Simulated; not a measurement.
# BeH2 (Ibam): N_H, q = +1

Aim: the structure, spin and electronic states of N_H in BeH2 (Ibam) with charge +1. The model is a cell of 72 host atoms with 1 H taken out and 1 N put in.

Main program and level: unnamed code; plane-wave PAW DFT, PBEsol; relaxation and single points of a defect supercell at fixed charge in a uniform background.

## Step 1: Set-up

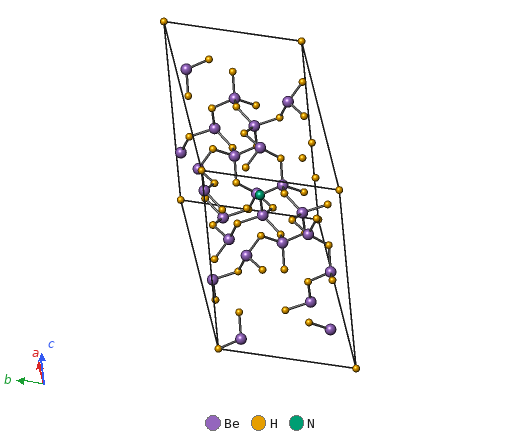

The cell as given, from a free direction (beryllium purple, hydrogen orange, nitrogen teal). Bonds to atoms that aren't drawn are left out. Some periodic images of atoms are drawn too.

The cell holds 72 atoms: 24 Be, 47 H and 1 N. Cell: a = 11.555 Å, b = 8.530 Å, c = 9.625 Å, α = 78.8°, β = 46.4°, γ = 54.8°. It derives from BeH2 (space group Ibam). Nearest the centre at fractional (0.751, 0.403, 0.338): N64 at 0.00 Å, Be12 at 1.43 Å, Be4 at 1.44 Å, H32 at 2.13 Å, H39 at 2.32 Å, H52 at 2.33 Å, H48 at 2.38 Å, H69 at 2.41 Å. The cell carries charge +1.

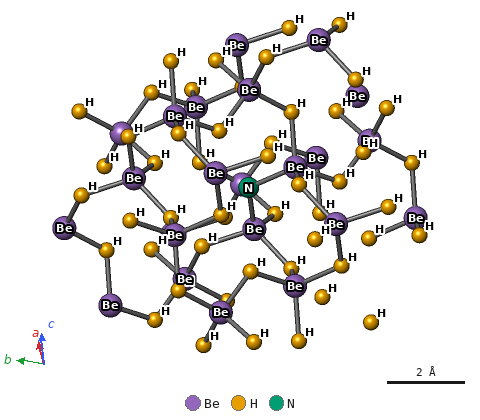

The atoms within 5 Å of the centre. Bonds to atoms that aren't drawn are left out.

Screening for the image-charge correction: ε∞ = (3.63, 3.74, 3.59), ε0 = (4.37, 5.16, 5.26), computed on the host (DFPT, PBEsol).

The cell's shortest repeat is 8.0 Å.

Spin is on, and the cell's moment is fixed at 1 μB.

## Step 2: Relaxing the atoms, PBEsol

Each atom starts 0.05 Å or so off its site in a random direction. Forces are taken at the zone centre alone. The cell holds 1 electron fewer than the neutral one, with a uniform background that keeps it neutral on the whole. The electron count is odd, so at least one spin is unpaired; this run locks the moment at 1 μB.

Input file qp1_M1.relax/input.yaml:

```yaml
crystal:
  lattice:
    - [0.0, 8.75735956, 7.53777216]
    - [3.99332615, 0.0, 7.53777216]
    - [3.99332615, 8.75735956, 0.0]
  atoms:
    - { symbol: Be, position: [0.125, 0.625, 0.375] }
    - { symbol: Be, position: [0.375, 0.875, 0.625] }
    - { symbol: Be, position: [0.625, 0.125, 0.875] }
    - { symbol: Be, position: [0.875, 0.375, 0.125] }
    - { symbol: Be, position: [0.125, 0.625, 0.875] }
    - { symbol: Be, position: [0.375, 0.875, 0.125] }
    - { symbol: Be, position: [0.625, 0.125, 0.375] }
    - { symbol: Be, position: [0.875, 0.375, 0.625] }
    - { symbol: Be, position: [0.02468412, 0.47531588, 0.64340938] }
    - { symbol: Be, position: [0.27468412, 0.72531588, 0.89340938] }
    - { symbol: Be, position: [0.52468412, 0.97531588, 0.14340938] }
    - { symbol: Be, position: [0.77468412, 0.22531588, 0.39340938] }
    - { symbol: Be, position: [0.14340938, 0.35659062, 0.02468412] }
    - { symbol: Be, position: [0.39340938, 0.60659062, 0.27468412] }
    - { symbol: Be, position: [0.64340938, 0.85659062, 0.52468412] }
    - { symbol: Be, position: [0.89340938, 0.10659062, 0.77468412] }
    - { symbol: Be, position: [0.10659062, 0.89340938, 0.22531588] }
    - { symbol: Be, position: [0.35659062, 0.14340938, 0.47531588] }
    - { symbol: Be, position: [0.60659062, 0.39340938, 0.72531588] }
    - { symbol: Be, position: [0.85659062, 0.64340938, 0.97531588] }
    - { symbol: Be, position: [0.22531588, 0.77468412, 0.60659062] }
    - { symbol: Be, position: [0.47531588, 0.02468412, 0.85659062] }
    - { symbol: Be, position: [0.72531588, 0.27468412, 0.10659062] }
    - { symbol: Be, position: [0.97531588, 0.52468412, 0.35659062] }
    - { symbol: H, position: [0.16190418, 0.99209117, 0.24854513] }
    - { symbol: H, position: [0.41190418, 0.24209117, 0.49854513] }
    - { symbol: H, position: [0.66190418, 0.49209117, 0.74854513] }
    - { symbol: H, position: [0.91190418, 0.74209117, 0.99854513] }
    - { symbol: H, position: [0.00790883, 0.83809582, 0.40254049] }
    - { symbol: H, position: [0.25790883, 0.08809582, 0.65254049] }
    - { symbol: H, position: [0.50790883, 0.33809582, 0.90254049] }
    - { symbol: H, position: [0.75790883, 0.58809582, 0.15254049] }
    - { symbol: H, position: [0.24854513, 0.59745951, 0.66190418] }
    - { symbol: H, position: [0.49854513, 0.84745951, 0.91190418] }
    - { symbol: H, position: [0.74854513, 0.09745951, 0.16190418] }
    - { symbol: H, position: [0.99854513, 0.34745951, 0.41190418] }
    - { symbol: H, position: [0.09745951, 0.74854513, 0.99209117] }
    - { symbol: H, position: [0.34745951, 0.99854513, 0.24209117] }
    - { symbol: H, position: [0.59745951, 0.24854513, 0.49209117] }
    - { symbol: H, position: [0.84745951, 0.49854513, 0.74209117] }
    - { symbol: H, position: [0.21958051, 0.78041949, 0.46069034] }
    - { symbol: H, position: [0.46958051, 0.03041949, 0.71069034] }
    - { symbol: H, position: [0.71958051, 0.28041949, 0.96069034] }
    - { symbol: H, position: [0.96958051, 0.53041949, 0.21069034] }
    - { symbol: H, position: [0.21069034, 0.28930966, 0.46958051] }
    - { symbol: H, position: [0.46069034, 0.53930966, 0.71958051] }
    - { symbol: H, position: [0.71069034, 0.78930966, 0.96958051] }
    - { symbol: H, position: [0.96069034, 0.03930966, 0.21958051] }
    - { symbol: H, position: [0.03041949, 0.46958051, 0.78930966] }
    - { symbol: H, position: [0.28041949, 0.71958051, 0.03930966] }
    - { symbol: H, position: [0.53041949, 0.96958051, 0.28930966] }
    - { symbol: H, position: [0.78041949, 0.21958051, 0.53930966] }
    - { symbol: H, position: [0.03930966, 0.96069034, 0.78041949] }
    - { symbol: H, position: [0.28930966, 0.21069034, 0.03041949] }
    - { symbol: H, position: [0.53930966, 0.46069034, 0.28041949] }
    - { symbol: H, position: [0.78930966, 0.71069034, 0.53041949] }
    - { symbol: H, position: [0.15254049, 0.50145487, 0.25790883] }
    - { symbol: H, position: [0.40254049, 0.75145487, 0.50790883] }
    - { symbol: H, position: [0.65254049, 0.00145487, 0.75790883] }
    - { symbol: H, position: [0.90254049, 0.25145487, 0.00790883] }
    - { symbol: H, position: [0.00145487, 0.65254049, 0.58809582] }
    - { symbol: H, position: [0.25145487, 0.90254049, 0.83809582] }
    - { symbol: H, position: [0.50145487, 0.15254049, 0.08809582] }
    - { symbol: "N", position: [0.75145487, 0.40254049, 0.33809582] }
    - { symbol: H, position: [0.24209117, 0.41190418, 0.84745951] }
    - { symbol: H, position: [0.49209117, 0.66190418, 0.09745951] }
    - { symbol: H, position: [0.74209117, 0.91190418, 0.34745951] }
    - { symbol: H, position: [0.99209117, 0.16190418, 0.59745951] }
    - { symbol: H, position: [0.08809582, 0.25790883, 0.00145487] }
    - { symbol: H, position: [0.33809582, 0.50790883, 0.25145487] }
    - { symbol: H, position: [0.58809582, 0.75790883, 0.50145487] }
    - { symbol: H, position: [0.83809582, 0.00790883, 0.75145487] }
  host:
    repeats: [1, 1, 1]
    atoms:
      - { symbol: Be, position: [0.125, 0.625, 0.375] }
      - { symbol: Be, position: [0.375, 0.875, 0.625] }
      # ... 70 more atoms of the perfect host
total_charge: 1
basis:
  ecutwfc: 420
  xc_grid: 2
hamiltonian:
  xc: pbesol
kpoints:
  mp_grid: { grid: [1, 1, 1] }
magnetization:
  spin_polarized: true
  initial_magnetization: 1
  spin_locking: { lock_magnetization: hard }
scf:
  occupations: { method: fixed }
  max_iter: 60
output:
  forces: true
  charged_corrections:
    epsilon: [3.63, 3.74, 3.59]
    static_epsilon: [4.37, 5.16, 5.26]
    defect_position: [0.757538, 0.394171, 0.330989]
relax:
  f_tol: 0.03
  max_steps: 80
  random_displacement: { amplitude: 0.05, seed: 6178 }
checkpoint:
  write: "../qp1_M1.relax.run"
  compress: false
  write_wavefunctions: true
  write_every: 100000
```

Run with:

```console
dft run input.yaml --threads 2 --pin off --max-ram 3768MiB --backend cpu --events-out ev --progress --plain --runs-dir out
```

Numbers of over 12 decimals in the logs are rounded to 6 here.

The program printed:

```text
[... repeated set-up lines and file paths are left out, and long positions are rounded to six places ...]
Engine: dft, aarch64-unknown-linux-gnu
Pseudopotentials: kind: paw
Pseudopotential: Be, paw, valence charge 2, recommended cutoff 420 eV (normal), Be.paw
Pseudopotential: H, paw, valence charge 1, recommended cutoff 420 eV (normal), H.paw
Pseudopotential: N, paw, valence charge 5, recommended cutoff 420 eV (normal), N.paw
Functional definition: PBEsol
  exchange = pbesol_x
  correlation = pbesol_c
Crystal: 72 atoms, lattice volume = 527.207 Å³
Basis set: ecut = 420 eV, 10305 PW (Γ), exchange–correlation on 160×120×144 points (8 copies of the dense FFT grid, shifted against one another)
Bands: 122, of which v1, the nominal top of the filled ones, is band 50 counted from 1 (49 counted from 0)
Symmetry: 1 space group operations
k-points: 1
Non-local potential: Be, projectors of the file, l = 0: 2, l = 1: 2, l = 2: 1
Non-local potential: H, projectors of the file, l = 0: 2, l = 1: 1
Non-local potential: N, projectors of the file, l = 0: 2, l = 1: 2, l = 2: 1
PAW form: soft (Blöchl's): semilocal exchange-correlation on the pseudo side does not see the compensation charge
PAW frozen core: Be, regenerated for the run's functional, and the local potential with it (the file was generated under x = pbe(κ = 0.804, μ = 0.219515), c = pbe(β = 0.066725))
PAW frozen core: N, regenerated for the run's functional, and the local potential with it (the file was generated under x = pbe(κ = 0.804, μ = 0.219515), c = pbe(β = 0.066725))
PAW one-centre angular grid: Be, 110 points (default); XC on 64 Gauss nodes
PAW one-centre angular grid: H, 110 points (default); XC on 64 Gauss nodes
PAW one-centre angular grid: N, 110 points (default); XC on 64 Gauss nodes
Initial density: superposition of atomic densities (chi_scale 0.1, normalization cell, long waves kept (reshape's long-wave potential 0.46 eV rms))
Starting moments: Σ|m| = 1 μB on 72 of 72 sites
Initial wavefunctions: pseudopotential atomic-orbital guess
Functional: x = pbesol(κ = 0.804, μ = 0.123457), c = pbesol(β = 0.046)
SCF iter   1: F=—  HF=-3293.716568 eV  |F-HF|=—  |Δ(HF+E_count)|=         —  Δρ=5.25e-2 (↑4.70e-2 ↓5.25e-2)  dr2=5.18e1  dr2_m=5.13e-1  M=1.000 μB ∫|m|=1.026 μB  β_m=0.30  ethr=3.10e-3  ⟨swp⟩=5.0  Hψ=966  notcnv=0  defer=140
preconditioner: auto → Resta (q_TF=auto, 2.065 Å⁻¹)  ε∞=2.6  [insulator: Δε(μ)=0.482 eV  Ē_g=12.696 eV  n_scr=78 (ndim 8)  ℏωp=16.1 eV  f_vac=0.000  ε∞_Penn≈2.6]
spin=Collinear: Resta preconditioning applied to the charge; magnetization (m = ρ↑ − ρ↓) channel mixes plain (no charge-response kernel on spin).
SCF iter   2: F=—  HF=-3284.343057 eV  |F-HF|=—  |Δ(HF+E_count)|=    9.37e0  Δρ=3.20e-2 (↑3.20e-2 ↓3.19e-2)  dr2=1.92e1  dr2_m=1.97e-1  M=1.000 μB ∫|m|=1.024 μB  β_m=0.50  ethr=3.10e-3  ⟨swp⟩=3.0  Hψ=366  notcnv=0  defer=141
SCF iter   3: F=—  HF=-3278.891282 eV  |F-HF|=—  |Δ(HF+E_count)|=    5.45e0  Δρ=1.64e-2 (↑1.22e-2 ↓1.64e-2)  dr2=5.96e0  dr2_m=7.06e-2  M=1.000 μB ∫|m|=1.070 μB  β_m=0.47  ethr=3.10e-3  ⟨swp⟩=3.0  Hψ=368  notcnv=0  defer=139
SCF iter   4: F=—  HF=-3278.179815 eV  |F-HF|=—  |Δ(HF+E_count)|=   7.11e-1  Δρ=1.74e-2 (↑1.74e-2 ↓7.30e-3)  dr2=6.11e0  dr2_m=1.96e-1  M=1.000 μB ∫|m|=2.128 μB  β_m=0.74  ethr=3.10e-3  ⟨swp⟩=2.0  Hψ=287  notcnv=0  defer=141
SCF iter   5: F=—  HF=-3277.951515 eV  |F-HF|=—  |Δ(HF+E_count)|=   2.28e-1  Δρ=1.45e-2 (↑1.45e-2 ↓3.36e-3)  dr2=2.74e0  dr2_m=1.70e-1  M=1.000 μB ∫|m|=2.211 μB  β_m=0.87  ethr=3.10e-3  ⟨swp⟩=1.0  Hψ=184  notcnv=0  defer=137
SCF iter   6: F=—  HF=-3277.967011 eV  |F-HF|=—  |Δ(HF+E_count)|=   1.55e-2  Δρ=1.02e-2 (↑1.02e-2 ↓2.53e-3)  dr2=1.75e0  dr2_m=9.95e-2  M=1.000 μB ∫|m|=2.298 μB  β_m=0.86  ethr=2.77e-3  ⟨swp⟩=1.5  Hψ=110  notcnv=0  defer=136
SCF iter   7: F=—  HF=-3277.980334 eV  |F-HF|=—  |Δ(HF+E_count)|=   1.33e-2  Δρ=8.98e-3 (↑8.98e-3 ↓3.27e-3)  dr2=1.50e0  dr2_m=7.28e-2  M=1.000 μB ∫|m|=2.384 μB  β_m=0.80  ethr=1.77e-3  ⟨swp⟩=1.5  Hψ=185  notcnv=0  defer=137
SCF iter   8: F=—  HF=-3277.977668 eV  |F-HF|=—  |Δ(HF+E_count)|=   2.67e-3  Δρ=8.54e-3 (↑8.54e-3 ↓3.64e-3)  dr2=1.49e0  dr2_m=5.75e-2  M=1.000 μB ∫|m|=2.580 μB  β_m=0.75  ethr=1.52e-3  ⟨swp⟩=1.0  Hψ=184  notcnv=0  defer=136
SCF iter   9: F=—  HF=-3277.962133 eV  |F-HF|=—  |Δ(HF+E_count)|=   1.55e-2  Δρ=6.98e-3 (↑6.98e-3 ↓4.26e-3)  dr2=1.31e0  dr2_m=3.44e-2  M=1.000 μB ∫|m|=2.605 μB  β_m=0.70  ethr=1.50e-3  ⟨swp⟩=1.5  Hψ=109  notcnv=0  defer=136
SCF iter  10: F=—  HF=-3277.876810 eV  |F-HF|=—  |Δ(HF+E_count)|=   8.53e-2  Δρ=7.53e-3 (↑7.53e-3 ↓2.40e-3)  dr2=3.18e-1  dr2_m=1.01e-1  M=1.000 μB ∫|m|=1.630 μB  β_m=0.32  ethr=1.33e-3  ⟨swp⟩=2.0  Hψ=111  notcnv=0  defer=136
SCF iter  11: F=—  HF=-3277.873709 eV  |F-HF|=—  |Δ(HF+E_count)|=   3.10e-3  Δρ=6.00e-3 (↑6.00e-3 ↓1.85e-3)  dr2=2.04e-1  dr2_m=6.11e-2  M=1.000 μB ∫|m|=1.582 μB  β_m=0.50  ethr=3.21e-4  ⟨swp⟩=1.5  Hψ=262  notcnv=0  defer=137
SCF iter  12: F=—  HF=-3277.887785 eV  |F-HF|=—  |Δ(HF+E_count)|=   1.41e-2  Δρ=3.13e-3 (↑3.13e-3 ↓8.15e-4)  dr2=7.56e-2  dr2_m=1.29e-2  M=1.000 μB ∫|m|=1.437 μB  β_m=0.90  ethr=2.06e-4  ⟨swp⟩=2.0  Hψ=160  notcnv=0  defer=139
[...]
relax step  13: F+E_penalty+E_count = -3284.00932545 eV  Δ(F+E_penalty+E_count) = -2.029e-1 eV  max|allowed force component| = 4.823e-1 eV/Å  Δτ_max = 0.1951 Å  (6 SCF iters, dr2 threshold 1.00e-4 eV, accepted)
relax step  14: F+E_penalty+E_count = -3284.13623007 eV  Δ(F+E_penalty+E_count) = -1.269e-1 eV  max|allowed force component| = 2.672e-1 eV/Å  Δτ_max = 0.2000 Å  (5 SCF iters, dr2 threshold 1.00e-4 eV, accepted)
relax step  15: F+E_penalty+E_count = -3284.16825023 eV  Δ(F+E_penalty+E_count) = -3.202e-2 eV  max|allowed force component| = 1.206e-1 eV/Å  Δτ_max = 0.1948 Å  (6 SCF iters, dr2 threshold 2.19e-5 eV, accepted)
relax step  16: F+E_penalty+E_count = -3284.18282336 eV  Δ(F+E_penalty+E_count) = -1.457e-2 eV  max|allowed force component| = 6.920e-2 eV/Å  Δτ_max = 0.0448 Å  (6 SCF iters, dr2 threshold 2.96e-6 eV, accepted)
relax step  17: F+E_penalty+E_count = -3284.18994062 eV  Δ(F+E_penalty+E_count) = -7.117e-3 eV  max|allowed force component| = 2.174e-2 eV/Å  Δτ_max = 0.0635 Å  (6 SCF iters, dr2 threshold 9.76e-7 eV, accepted)
[...]
relax step  18: F+E_penalty+E_count = -3284.18994064 eV  Δ(F+E_penalty+E_count) = -2.240e-8 eV  max|allowed force component| = 2.174e-2 eV/Å  Δτ_max = 0.0000 Å  (3 SCF iters, accepted)
NSCF: frozen V_eff on 1 k-points
the band table was solved once a step of the walk had ended and its energy, with any forces and stress, was formed, with the checks that follow a solve (1610 applications of the Hamiltonian). They found nothing against the state; [...]
SCF converged after 3 iterations
Magnetization: 1.0000 μB (50.0000 up, 49.0000 down)
Absolute magnetization: 1.1012 μB (∫|ρ↑−ρ↓|, with the PAW one-centre terms)
Spin contamination: 0.0034 ħ² per cell (⟨S²⟩ above its minimum at these occupations)
Per-site moments (μB) at R_I (Å): [(0.00112393, 0.589051), (0.000246987, 0.588334), (8.526471719214885e-5, 0.587833), [... 69 left out ...]
Free energy (F): -3284.189941 eV
Harris-Foulkes:  -3284.189941 eV  (|F-HF|=2.49e-9)
Internal energy: -3284.189941 eV  (E = F + TS)
E sigma→0 (E₀):  -3284.189941 eV
Fermi energy:    0.135377 (↑ 0.135377, ↓ -0.645974) eV
--- Per-component energies (eV) ---
  E_band       = -351.780469
  E_kinetic    = 1252.424791
  E_local      = -1427.209378  (includes V_loc(G=0)·N_el)
  E_nonlocal   = 231.340792
  E_hartree    = 383.515290
  E_xc         = -927.207585
  E_vxc        = -1091.752667  (∫ρ·V_xc dr)
  E_paw        = -1520.984108  (= ΣΔE_a)
  E_vpaw       = -83.555816  (= ΣTr[D̂ρ^β])
  E_aug_tail   = -0.060179  (compensation charges beyond the density's cutoff)
  E_ewald      = -1276.266415
  E_core_change = 0.256851  (= ΣΔE_core)
  E_smearing   = -0.000000  (= −TS)
  E_closure    = 0.000000  (closes the sum)
  E_deformation_potential = 9.238415  (in the stress; not in F)
  Σ components = -3284.189941   (vs F -3284.189941, Δ=0.00e0)
--- Forces (eV/Å), atoms counted from 1 ---
  atom   1  Be     0.00170696     0.00158272     0.00295184
  atom   2  Be     0.00190238     0.00180818    -0.00087690
  [... 1 atom left out ...]
  atom   4  Be     0.00449218     0.00857630     0.00610435
  [... 7 atoms left out ...]
  atom  12  Be    -0.01824156     0.00306244     0.00336252
  [... 19 atoms left out ...]
  atom  32  H     -0.00417901    -0.00031903    -0.00143431
  [... 6 atoms left out ...]
  atom  39  H     -0.00361194     0.00354893     0.00055237
  [... 6 atoms left out ...]
  atom  46  H      0.00230124    -0.00147965    -0.00041742
  [... 1 atom left out ...]
  atom  48  H      0.00381813     0.01226560    -0.00598441
  [... 3 atoms left out ...]
  atom  52  H      0.00952525     0.00603237     0.00249935
  [... 7 atoms left out ...]
  atom  60  H      0.00125938     0.01766308    -0.00886796
  [... 3 atoms left out ...]
  atom  64  N      0.02174284    -0.01749082    -0.00957332
  [... 4 atoms left out ...]
  atom  69  H     -0.00302477    -0.00472745    -0.00437639
  [... 3 atoms left out ...]
  max |Σ_I F_I| component: 1.55e-5 eV/Å
--- Charged-cell corrections in eV (Makov–Payne, q = +1.000 e, ε = [4.370, 5.160, 5.260]) ---
  F (periodic)     = -3284.189941  (uncorrected; the corrections below are reported, never added to it)
  E_corr1          = +0.519439  (monopole, q²α_M/2ε̄L, of the cell on which ε is isotropic)
  F Makov-Payne    = -3283.670502  (F + E_corr1; no measured alignment; for a localised charge, not one spread in a band: unchecked)
  no potential alignment in this run, which stands beside a crystal: run the host's input off dft write-host-input, and read the two finished runs by dft place-levels (neither reads a slab, a wire or a sheet, whose cell leaves a vacuum)
--- Band table (eV) ---
  k-point 0 ↑: bands = ["-13.0485", "-8.0326", "-7.1531", "-6.7802", [... 114 left out ...] "12.4607", "12.5373", "12.5751", "12.7640"]
  k-point 0 ↓: bands = ["-12.1254", "-8.0107", "-7.1355", "-6.7592", [... 114 left out ...] "12.4740", "12.5623", "12.5917", "12.7858"]
--- Relaxed structure (18 steps of the walk, 17 accepted, 0 SCFs on fresh bases) ---
  F+E_penalty+E_count = -3284.18994064 eV   max|allowed force component| = 2.174e-2 eV/Å
  atoms:
    - { symbol: Be, position: [0.115662, 0.624735, 0.373087] }
    - { symbol: Be, position: [0.374174, 0.875640, 0.622670] }
    [... 1 atom left out ...]
    - { symbol: Be, position: [0.879043, 0.450157, 0.154915] }
    [... 7 atoms left out ...]
    - { symbol: Be, position: [0.758955, 0.216307, 0.418761] }
    [... 19 atoms left out ...]
    - { symbol: H, position: [0.751555, 0.631345, 0.149296] }
    [... 6 atoms left out ...]
    - { symbol: H, position: [0.597516, 0.200910, 0.529919] }
    [... 6 atoms left out ...]
    - { symbol: H, position: [0.468405, 0.538664, 0.717129] }
    [... 1 atom left out ...]
    - { symbol: H, position: [0.955781, 0.037967, 0.228701] }
    [... 3 atoms left out ...]
    - { symbol: H, position: [0.780997, 0.216264, 0.550381] }
    [... 7 atoms left out ...]
    - { symbol: H, position: [0.872833, 0.286394, -0.030058] }
    [... 3 atoms left out ...]
    - { symbol: N, position: [0.768594, 0.355802, 0.280823] }
    [... 4 atoms left out ...]
    - { symbol: H, position: [0.091991, 0.289761, -0.026723] }
    [... 3 atoms left out ...]
```

It took 2 min on 2 threads of Arm Neoverse V2, shared host; peak memory 0.81 GiB; 3.9 min of CPU time.

Step by step:

```
step  energy less that of the first step (eV)  largest force component (eV/Å)
   1                                   0.0000                          4.7870
   2                                  -1.9531                          1.9070
   3                                  -2.6417                          0.8350
   4                                  -2.9423                          0.5876
   5                                  -3.2732                          0.6656
   6                                  -3.6236                          0.7162
   7                                  -4.2014                          1.2677
   8                                  -5.1052                          1.2164
   9                                  -4.2977                         13.3792
  10                                  -5.4880                          0.8052
  11                                  -5.7197                          0.7397
  12                                  -5.9172                          0.6999
  13                                  -6.1201                          0.4823
  14                                  -6.2470                          0.2672
  15                                  -6.2790                          0.1206
  16                                  -6.2936                          0.0692
  17                                  -6.3007                          0.0217
  18                                  -6.3007                          0.0217
```

Relaxation step 9 was tried and not accepted.

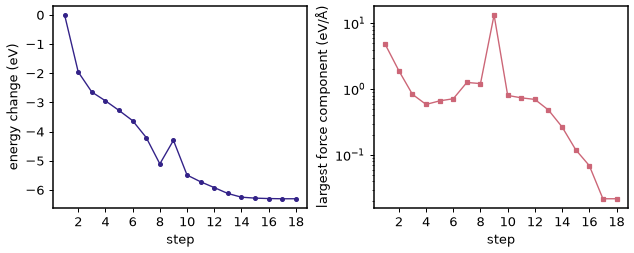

Energy and largest force along the relaxation.

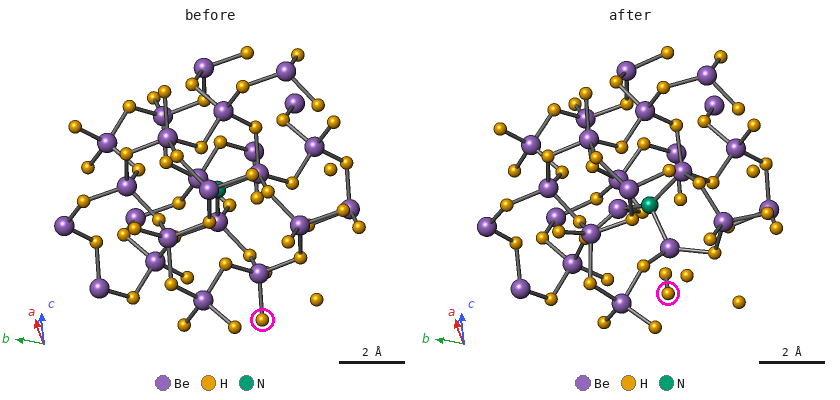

Before and after: the atoms that start within 5 Å of the centre. H43, which moves most, is ringed if it is among them. Bonds to atoms that aren't drawn are left out.

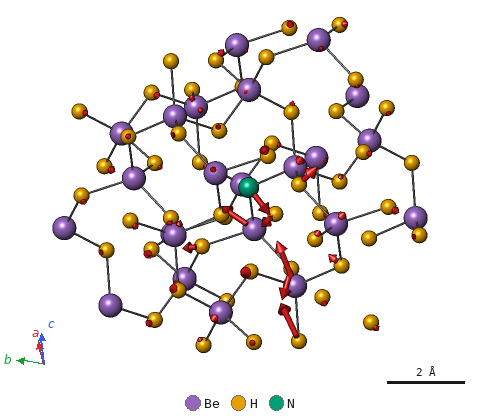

Displacements in the relaxation from the typed sites near the centre, exaggerated, the mean shift taken out; the longest in the cell stands for 1.10 Å. Bonds to atoms that aren't drawn are left out.

The atoms that moved most (Å, from the sites as typed, ahead of the random displacement, the mean shift of all atoms taken out):

```
atom      dx      dy      dz  length
 H43   0.148   0.773   0.772   1.103
Be23   0.588   0.652   0.047   0.879
Be16  -0.813  -0.176  -0.045   0.833
 Be4   0.421   0.296   0.596   0.787
 H60  -0.011  -0.594   0.038   0.596
 N64  -0.414  -0.353  -0.224   0.588
 H39  -0.038   0.330  -0.360   0.490
 H69   0.016  -0.214   0.268   0.344
```

The largest force component ends at 0.0217 eV/Å, within the tolerance of 0.03 eV/Å. The energy fell by 6.30 eV, counted from the randomly displaced start.

Neighbours of N64 at the end:

```
atom  distance (Å)
 Be4         1.555
Be12         1.589
Be23         1.595
 H48         2.133
 H60         2.377
 H32         2.413
 H69         2.451
 H55         2.500
```

Among the atoms that came to bonding distance: H60–H43 0.78 Å (from 2.33).

(Continued in part 2 of 2.)

[Logs are printed without paths, hosts, clocks, repeated set-up lines and the standing remarks that a program may print on its own settings, such as how far it seeks lower states.]

[Hosts, paths, dates, database ids (printed as entryN), source tags and the programs' standing remarks are cut or masked in the printed files.]

[A defect's name tells the site on which it was built; relaxed atoms can leave that site.]

[For some hosts the program warned that the k-mesh of the response run may be too coarse for force constants and the static dielectric constant; such warnings are not shown here.]
